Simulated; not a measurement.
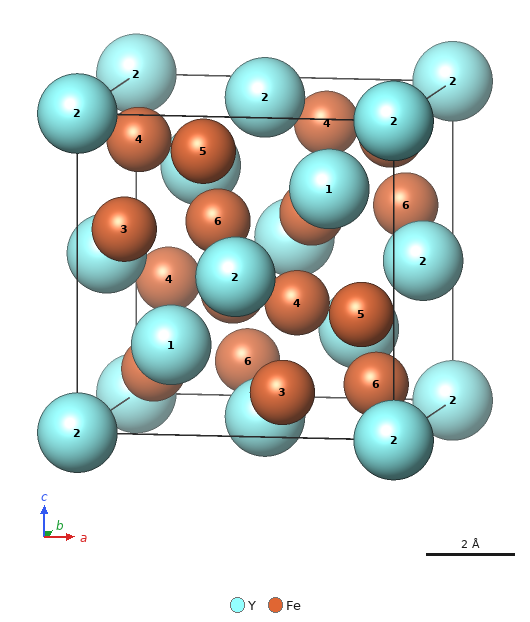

Figure 1. The structure (spheres-only view of the cell 4 times as large as that of the calculation, set on its symmetry axes, seen slightly off an axis; atoms are numbered from 1 in the order of the input). An atom can appear more than once, as a periodic image.

## Single-point calculation of YFe2 (charge +0.5)

YFe2 (Fd-3m, 6 atoms in the cell, total charge +0.5), computed with DFT PBE, scalar-relativistic, plane waves, PAW, spin-polarised.

The structure derives from a Materials Project entry. Figures and captions count atoms from 1; the log counts them from 0 in places.

Input file:
```yaml
crystal:
  lattice:
    - [0.0, 3.6745894854, 3.6745894854]
    - [3.6745894854, 0.0, 3.6745894854]
    - [3.6745894854, 3.6745894854, 0.0]
  atoms:
    - { symbol: "Y", position: [0.25, 0.25, 0.25], spin: -0.35 }
    - { symbol: "Y", position: [0.0, 0.0, 0.0], spin: -0.35 }
    - { symbol: Fe, position: [0.625, 0.625, 0.625], spin: 2.11 }
    - { symbol: Fe, position: [0.125, 0.625, 0.625], spin: 2.11 }
    - { symbol: Fe, position: [0.625, 0.125, 0.625], spin: 2.11 }
    - { symbol: Fe, position: [0.625, 0.625, 0.125], spin: 2.11 }
magnetization:
  spin_polarized: true
total_charge: 0.5
basis:
  ecutwfc: 500
  fft_grid_basis: typed
kpoints:
  mp_grid: { grid: [8, 8, 8] }
hamiltonian:
  xc: pbe
  pseudopotentials: { kind: paw }
scf:
  occupations: { method: gaussian, width: 0.05 }
output:
  forces: true
  stress: true
  eigenvalues: true
  bader: true
  write_density: true
  volumetric_format: npy
  populations: true
```

Command:
```bash
dft run input.yaml --threads 2 --pin off --max-ram 4096MiB --backend cpu --events-out ev --progress --plain --runs-dir out
```

Log:
```
Engine: dft, aarch64-unknown-linux-gnu
Pseudopotentials: kind: paw
Pseudopotential: Y, paw, valence charge 11, recommended cutoff 420 eV (normal), Y.paw
Pseudopotential: Fe, paw, valence charge 16, recommended cutoff 420 eV (normal), Fe.paw
Functional definition: PBE
  parameter kappa = 0.804
  parameter beta = 0.06672455060314922
  exchange = pbe_x(kappa = kappa, mu = beta*pi^2/3)
  correlation = pbe_c(beta = beta)
Crystal: 6 atoms, lattice volume = 99.233 Å³
Basis set: ecut = 500 eV, 2565 PW (Γ), exchange–correlation on 80×80×80 points (8 copies of the dense FFT grid, shifted against one another)
Bands: 57, of which v1, the nominal top of the filled ones, is band 43 counted from 1 (42 counted from 0)
Symmetry: 48 space group operations
Space group: Fd-3m (ITA 227), of the structure as read, at distance tolerance 4.6e-5 Å
Magnetic group: BNS 227.128 (UNI 1630), of the structure as read, at distance tolerance 4.6e-5 Å
k-points: 29 of 512
Non-local potential: Y, projectors of the file, l = 0: 3, l = 1: 2, l = 2: 2, l = 3: 1
Non-local potential: Fe, projectors of the file, l = 0: 3, l = 1: 2, l = 2: 3, l = 3: 1
PAW form: soft (Blöchl's): semilocal exchange-correlation on the pseudo side does not see the compensation charge
PAW one-centre angular grid: Y, 590 points (default); XC on 64 Gauss nodes
PAW one-centre angular grid: Fe, 590 points (default); XC on 64 Gauss nodes
Initial density: superposition of atomic densities (chi_scale 0.1, normalization cell, long waves kept (reshape's long-wave potential 0.00 eV rms))
Starting moments: Σ|m| = 9.14 μB on 6 of 6 sites
Initial wavefunctions: pseudopotential atomic-orbital guess
Functional: x = pbe(κ = 0.804, μ = 0.2195149727645171), c = pbe(β = 0.06672455060314922)
SCF iter   1: F=—  HF=-25626.620526 eV  |F-HF|=—  |Δ(HF+E_count)|=         —  Δρ=4.87e-2 (↑4.87e-2 ↓3.37e-2)  dr2=4.10e0  dr2_m=2.33e-1  M=6.108 μB ∫|m|=8.010 μB  β_m=0.30  ethr=3.10e-3  ⟨swp⟩=5.5  Hψ=10109  notcnv=0  defer=7
Mixer restart at iter 1: flushing history
preconditioner: auto → Kerker (q_TF=auto, 2.661 Å⁻¹)  [metal: Δε(μ)=0.004 eV  Ē_g=9.220 eV  σ=0.050 eV  W_gap=0.05  n_scr=26 (ndim 8)  ℏωp=26.2 eV  f_vac=0.000  D(μ)=9.37/eV (n_scr^D=112)]
spin=Collinear: Kerker preconditioning applied to the charge; magnetization (m = ρ↑ − ρ↓) channel mixes plain (no charge-response kernel on spin).
SCF iter   2: F=—  HF=-25625.000944 eV  |F-HF|=—  |Δ(HF+E_count)|=    1.62e0  Δρ=2.55e-2 (↑2.13e-2 ↓2.55e-2)  dr2=2.95e-1  dr2_m=4.57e-1  M=7.393 μB ∫|m|=9.254 μB  β_m=0.30  ethr=3.10e-3  ⟨swp⟩=2.1  Hψ=5242  notcnv=0  defer=327
SCF iter   3: F=—  HF=-25625.604767 eV  |F-HF|=—  |Δ(HF+E_count)|=   6.04e-1  Δρ=2.18e-2 (↑2.18e-2 ↓1.90e-2)  dr2=3.53e-1  dr2_m=3.46e-1  M=7.486 μB ∫|m|=9.430 μB  β_m=0.35  ethr=3.45e-4  ⟨swp⟩=2.0  Hψ=3969  notcnv=0  defer=327
SCF iter   4: F=—  HF=-25626.435354 eV  |F-HF|=—  |Δ(HF+E_count)|=   8.31e-1  Δρ=1.67e-2 (↑1.67e-2 ↓1.20e-2)  dr2=3.16e-1  dr2_m=1.69e-1  M=7.512 μB ∫|m|=9.640 μB  β_m=0.35  ethr=3.45e-4  ⟨swp⟩=2.4  Hψ=4763  notcnv=0  defer=327
SCF iter   5: F=—  HF=-25626.883304 eV  |F-HF|=—  |Δ(HF+E_count)|=         —  Δρ=8.22e-3 (↑6.58e-3 ↓8.22e-3)  dr2=1.22e-1  dr2_m=7.58e-3  M=7.183 μB ∫|m|=9.652 μB  β_m=0.76  ethr=3.45e-4  ⟨swp⟩=2.9  Hψ=5409  notcnv=0  defer=322
Mixer restart at iter 5: flushing history
SCF iter   6: F=—  HF=-25626.899690 eV  |F-HF|=—  |Δ(HF+E_count)|=   1.64e-2  Δρ=1.67e-2 (↑1.67e-2 ↓1.74e-3)  dr2=2.84e-1  dr2_m=6.42e-2  M=7.448 μB ∫|m|=10.048 μB  β_m=0.41  ethr=1.43e-4  ⟨swp⟩=2.5  Hψ=6354  notcnv=0  defer=322  recentre
SCF iter   7: F=—  HF=-25626.892274 eV  |F-HF|=—  |Δ(HF+E_count)|=   7.42e-3  Δρ=5.26e-3 (↑2.91e-3 ↓5.26e-3)  dr2=3.55e-2  dr2_m=1.13e-2  M=7.310 μB ∫|m|=9.889 μB  β_m=0.41  ethr=1.43e-4  ⟨swp⟩=2.7  Hψ=5486  notcnv=0  defer=326
SCF iter   8: F=—  HF=-25626.912086 eV  |F-HF|=—  |Δ(HF+E_count)|=   1.98e-2  Δρ=2.64e-3 (↑2.64e-3 ↓1.75e-3)  dr2=1.59e-2  dr2_m=3.46e-3  M=7.342 μB ∫|m|=10.072 μB  β_m=0.65  ethr=4.15e-5  ⟨swp⟩=2.0  Hψ=4358  notcnv=0  defer=327
SCF iter   9: F=—  HF=-25626.913996 eV  |F-HF|=—  |Δ(HF+E_count)|=   1.91e-3  Δρ=1.95e-3 (↑1.95e-3 ↓5.09e-4)  dr2=2.73e-3  dr2_m=8.98e-4  M=7.298 μB ∫|m|=10.206 μB  β_m=0.82  ethr=1.87e-5  ⟨swp⟩=2.0  Hψ=4906  notcnv=0  defer=327
SCF iter  10: F=—  HF=-25626.916638 eV  |F-HF|=—  |Δ(HF+E_count)|=   2.64e-3  Δρ=1.09e-3 (↑1.09e-3 ↓4.43e-4)  dr2=2.19e-3  dr2_m=1.38e-4  M=7.288 μB ∫|m|=10.225 μB  β_m=0.91  ethr=3.19e-6  ⟨swp⟩=2.1  Hψ=4435  notcnv=0  defer=327
SCF iter  11: F=—  HF=-25626.916977 eV  |F-HF|=—  |Δ(HF+E_count)|=   3.40e-4  Δρ=7.81e-4 (↑7.81e-4 ↓2.59e-4)  dr2=1.08e-3  dr2_m=8.32e-5  M=7.291 μB ∫|m|=10.235 μB  β_m=0.96  ethr=2.56e-6  ⟨swp⟩=1.1  Hψ=3313  notcnv=0  defer=327
SCF iter  12: F=—  HF=-25626.917023 eV  |F-HF|=—  |Δ(HF+E_count)|=   4.54e-5  Δρ=2.00e-4 (↑2.00e-4 ↓1.01e-4)  dr2=1.10e-5  dr2_m=1.96e-5  M=7.296 μB ∫|m|=10.240 μB  β_m=0.98  ethr=1.27e-6  ⟨swp⟩=2.0  Hψ=4176  notcnv=0  defer=327
SCF iter  13: F=—  HF=-25626.917023 eV  |F-HF|=—  |Δ(HF+E_count)|=   5.84e-7  Δρ=3.62e-5 (↑1.68e-5 ↓3.62e-5)  dr2=1.90e-6  dr2_m=2.31e-7  M=7.296 μB ∫|m|=10.239 μB  β_m=0.99  ethr=1.29e-8  ⟨swp⟩=2.3  Hψ=4849  notcnv=0  defer=327
SCF iter  14: F=—  HF=-25626.917024 eV  |F-HF|=—  |Δ(HF+E_count)|=   1.85e-7  Δρ=1.86e-5 (↑1.86e-5 ↓1.57e-5)  dr2=1.14e-8  dr2_m=2.63e-7  M=7.295 μB ∫|m|=10.239 μB  β_m=0.94  ethr=2.22e-9  ⟨swp⟩=2.0  Hψ=4260  notcnv=0  defer=327
SCF iter  15: F=-25626.917023 eV  HF=-25626.917024 eV  |F-HF|=6.78e-8  |Δ(HF+E_count)|=   4.26e-9  Δρ=5.25e-6 (↑5.25e-6 ↓2.52e-6)  dr2=7.09e-8  dr2_m=1.85e-9  M=7.295 μB ∫|m|=10.240 μB  ethr=1.34e-11  ⟨swp⟩=7.3  Hψ=11777  notcnv=0
SCF 1 converged in 15 iterations: F = -25626.917023 eV  dr2 = 7.09e-8
  greatest PAW one-centre occupation: 1.001 electrons in one spin orbital (limit 2), on the Fe atom at site 4 (counted from 0), in its partial waves of l = 1
```

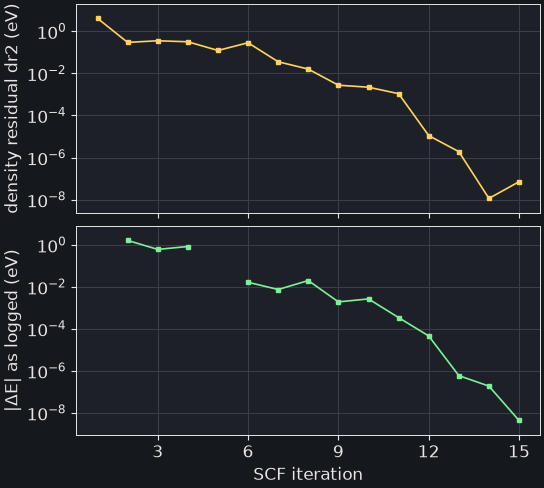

Figure 2. Convergence of the self-consistent field: density residual dr2 and size of the energy change against the SCF iteration. The residual falls unevenly and jumps up by a factor of two or more 2 times on the way down.

```
SCF converged after 15 iterations
Magnetization: 7.2947 μB (46.3974 up, 39.1026 down)
Absolute magnetization: 10.2397 μB (∫|ρ↑−ρ↓|, with the PAW one-centre terms)
Spin contamination: 0.8036 ħ² per cell (⟨S²⟩ above its minimum at these occupations)
Per-site moments (μB) at R_I (Å): [(-0.3328677597123016, 1.256808566233371), (-0.3328677597123028, 1.256808566233371), (2.1830025563223745, 1.0718099465712894), (2.1830025563223745, 1.0718099465712894), (2.183002556322374, 1.0718099465712894), (2.1830025563223727, 1.0718099465712894)]
Free energy (F): -25626.917023 eV
Harris-Foulkes:  -25626.917024 eV  (|F-HF|=6.78e-8)
Internal energy: -25626.907024 eV  (E = F + TS)
E sigma→0 (E₀):  -25626.912024 eV
Entropy (-TS):   -0.009999 eV (-1.667 meV/atom)
Fermi energy:    14.492575 eV
--- Per-component energies (eV) ---
  E_band       = -1204.821770
  E_kinetic    = 2005.635706
  E_local      = -11614.445027  (includes V_loc(G=0)·N_el)
  E_nonlocal   = 976.557192
  E_hartree    = 4867.295869
  E_xc         = -813.038303
  E_vxc        = -998.432099  (∫ρ·V_xc dr)
  E_paw        = -11118.712540  (= ΣΔE_a)
  E_vpaw       = -1308.696653  (= ΣTr[D̂ρ^β])
  E_aug_tail   = 0.001074  (compensation charges beyond the density's cutoff)
  E_ewald      = -9930.200994
  E_smearing   = -0.009999  (= −TS)
  E_closure    = 0.000000  (closes the sum)
  E_deformation_potential = 11.900224  (in the stress; not in F)
  Σ components = -25626.917023   (vs F -25626.917023, Δ=0.00e0)
--- Forces (eV/Å), atoms counted from 1 ---
  atom   1  Y     -0.00000000    -0.00000000    -0.00000000
  atom   2  Y     -0.00000000     0.00000000     0.00000000
  atom   3  Fe     0.00000000    -0.00000000    -0.00000000
  atom   4  Fe     0.00000000     0.00000000     0.00000000
  atom   5  Fe     0.00000000     0.00000000    -0.00000000
  atom   6  Fe     0.00000000    -0.00000000     0.00000000
  max |Σ_I F_I| component: 1.39e-17 eV/Å
--- Stress (GPa, compression-positive) ---
        2.929892       0.000000      -0.000000
        0.000000       2.929892      -0.000000
        0.000000       0.000000       2.929892
  P = ⅓ Tr σ = 2.9299 GPa (29.299 kbar)
--- Band table (eV; the first three rows and the last of 58) ---
  k-point 0 ↑: bands = ["-73.2553", "-73.2224", "-73.2224", "-73.2224", "-39.3917", "-39.3393", "-39.3393", "-39.3393", "-39.3208", "-39.3208", "-39.2357", "-39.2357", "-39.2357", "-39.1476", "-39.1476", "-39.1476", "-27.0183", "-26.8383", "-7.2357", "-7.2357", "-7.2357", "-6.8022", "-6.8022", "-6.8022", "8.0764", "10.7565", "11.1922", "11.1922", "11.1922", "11.9559", "11.9559", "11.9559", "12.0101", "12.0101", "13.3628", "13.3628", "13.3628", "13.4235", "13.4235", "13.4306", "13.4306", "13.4306", "14.3250", "14.3250", "14.6186", "14.6186", "14.6186", "15.0455", "15.0455", "15.0455", "15.7128", "16.8343", "16.8343", "16.8343", "20.6050", "20.6050", "21.9082"]
  k-point 1 ↑: bands = ["-73.2543", "-73.2233", "-73.2224", "-73.2224", "-39.3858", "-39.3373", "-39.3369", "-39.3369", "-39.3193", "-39.3193", "-39.2386", "-39.2386", "-39.2357", "-39.1556", "-39.1486", "-39.1486", "-27.0131", "-26.8435", "-7.2437", "-7.2437", "-7.2356", "-6.8054", "-6.7936", "-6.7936", "8.2383", "10.8128", "11.2249", "11.2249", "11.2257", "11.8901", "11.9621", "11.9621", "12.0399", "12.0399", "13.2490", "13.2490", "13.3231", "13.3572", "13.3648", "13.3648", "13.4133", "13.4133", "14.1593", "14.1593", "14.6186", "14.7053", "14.7482", "14.7482", "15.2447", "15.3410", "15.3410", "16.7936", "16.7936", "17.4284", "20.4989", "20.4989", "22.0764"]
  k-point 2 ↑: bands = ["-73.2518", "-73.2258", "-73.2224", "-73.2224", "-39.3725", "-39.3324", "-39.3324", "-39.3287", "-39.3127", "-39.3127", "-39.2473", "-39.2473", "-39.2357", "-39.1779", "-39.1510", "-39.1510", "-26.9991", "-26.8574", "-7.2618", "-7.2618", "-7.2397", "-6.8084", "-6.7741", "-6.7741", "8.6939", "10.9190", "11.3128", "11.3128", "11.3311", "11.7285", "11.9853", "11.9853", "12.1408", "12.1408", "13.0200", "13.0200", "13.0224", "13.1706", "13.1706", "13.3436", "13.4142", "13.4142", "13.6848", "13.8238", "13.8238", "14.6186", "15.1469", "15.2773", "15.2773", "15.6983", "15.6983", "16.7029", "16.7029", "18.0181", "20.2626", "20.2626", "21.0657"]
  k-point 28 ↓: bands = ["-70.7161", "-70.7161", "-70.6983", "-70.6983", "-36.8743", "-36.8743", "-36.8442", "-36.8442", "-36.8055", "-36.8055", "-36.8030", "-36.8030", "-36.7667", "-36.7667", "-36.7162", "-36.7162", "-27.1153", "-27.1153", "-7.6031", "-7.6031", "-7.2647", "-7.2647", "-6.9184", "-6.9184", "10.7884", "10.7884", "12.0763", "12.0763", "12.9521", "12.9521", "13.5286", "13.5286", "13.7418", "13.7418", "13.8722", "13.8722", "14.3380", "14.3380", "14.4365", "14.4365", "14.6855", "14.6855", "15.3249", "15.3249", "15.9855", "15.9855", "16.3770", "16.3770", "17.1220", "17.1220", "17.2658", "17.2658", "18.4236", "18.4236", "19.3909", "19.3909", "19.4755"]
--- Löwdin populations: 6 sites ---
  site symbol       q [e]    m [muB]
     0      Y     11.0002    -0.7143
     1      Y     11.0002    -0.7143
     2     Fe     15.6861     2.2395
     3     Fe     15.6861     2.2395
     4     Fe     15.6861     2.2395
     5     Fe     15.6861     2.2395
  spilling = 0.008831 (of n_electrons = 85.500000)
--- Bader charges: 6 sites ---
  site symbol  charge [e]  shift [e]    m [muB]
     0      Y      1.3704     0.0000    -0.4512
     1      Y      1.3704     0.0000    -0.4512
     2     Fe     -0.5603     0.0000     2.0493
     3     Fe     -0.5602     0.0000     2.0493
     4     Fe     -0.5602     0.0000     2.0493
     5     Fe     -0.5601     0.0000     2.0493
  estimated error of the sums over rays = 3.9e-4 e
```

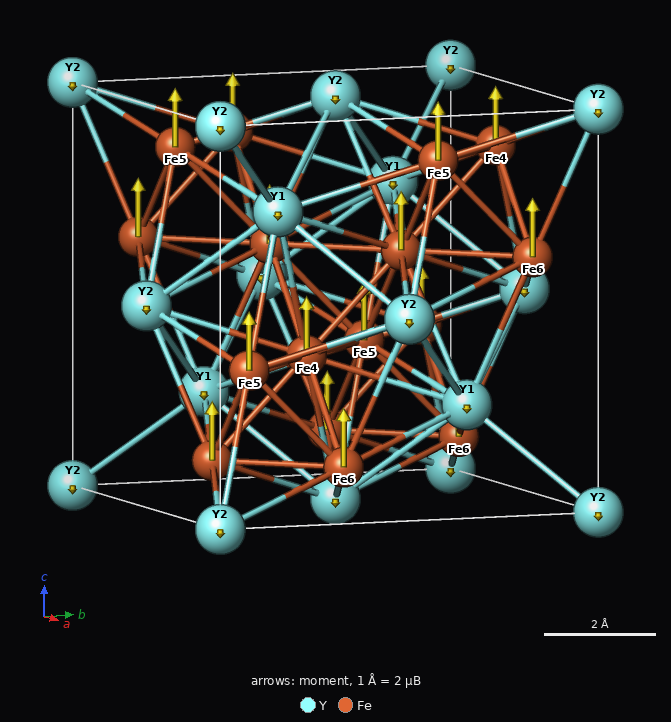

Figure 3. Magnetic moments of the sites as yellow arrows (ball-and-stick view of the cell 4 times as large as that of the calculation, set on its symmetry axes, seen slightly off an axis; atoms are numbered from 1 in the order of the input); small moments hardly show. The run is collinear, so the axis drawn is arbitrary. Site moments: all 4 Fe atoms (2.18 μB); Y1, Y2 (−0.33 μB). They are counted near the atoms and needn't add up to the moment of the cell.

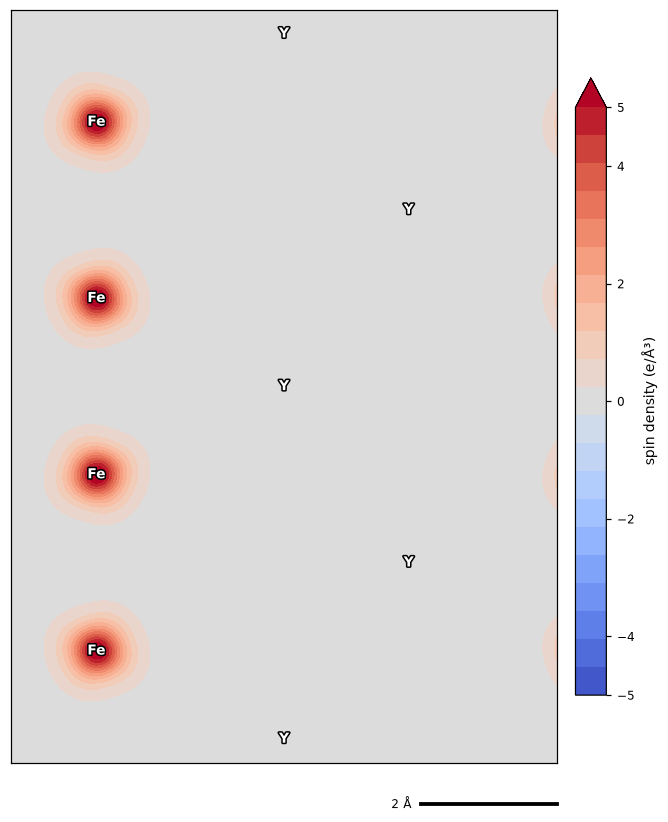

Figure 4. Magnetisation density (up minus down) on the (011) plane of the conventional cell of the magnetic structure. Atoms in the plane: Y and Fe. The cell of the calculation (6 atoms) carries 7.3 μB net. The fields are those of the smooth PAW valence density.

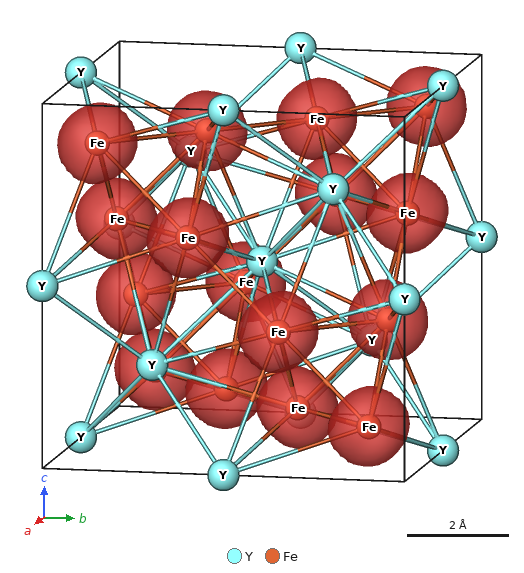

Figure 5. Isosurfaces of the magnetisation density (up minus down) at +0.2 (red) and −0.2 e/Å³ (blue), seen slightly off an axis. Sticks mark near contacts. The outline is the cell set on symmetry axes of the magnetic structure. The cell of the calculation (6 atoms) carries 7.3 μB net. Only one sign reaches the isovalue.

Summary:

```tsv
quantity	value
outcome	converged
space group (tolerance 0.01 Å)	Fd-3m (227)
electrons treated	85.500
free energy	−25626.9170 eV
Fermi energy	14.493 eV
gap on the k-point mesh	none (metallic)
net moment of the cell	7.29 μB
integrated absolute moment	10.24 μB
pressure	2.93 GPa
largest force (length of the vector)	under 0.001 eV/Å
hardware	2 threads of Arm Neoverse N1, 98 GiB of memory available, shared host
wall time	69 s (CPU time 2.2 min)
peak memory	0.64 GiB
```

Notes:

The cell is charged and computed with a neutralising background, so its energy and pressure depend on the cell and aren't those of a real crystal.
